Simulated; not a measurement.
# Contact shifts in metallic Rb

Rb, tetragonal, space group I4₁/amd (No. 141). In a metal the field turns over some spins near the Fermi level, and their density at a nucleus adds to the field there. This was computed with PBE, by applying a field of 300 T to the spins on a 16 × 16 × 16 k-mesh and dividing the contact field by it.

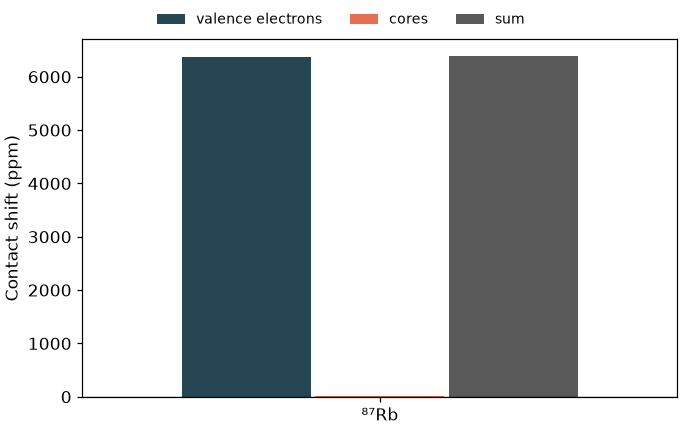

⁸⁷Rb has a contact shift of 6382 ppm (0.64 %). The cores add next to nothing. With only a 6 × 6 × 6 mesh the shift of Rb comes to 7758 ppm; such shifts need dense meshes. Rb normally takes another structure (Im3̄m).

The underlying crystal structure is not the ambient form of Rb, or its cell was measured under non-ambient conditions.

Wall times in the study that this comes from, which may hold more runs than are used here (PBE, spin-polarised, Rb, 2 atoms, cutoff 420 eV):

| run | k-mesh | hardware | wall time |
| --- | --- | --- | --- |
| SCF, fields at the nuclei and DOS | 16×16×16 | 2 threads of Arm Neoverse N1, shared host | 6 min |
| SCF and fields at the nuclei | 6×6×6 | 2 threads of Arm Neoverse N1, overloaded host | 33 s |
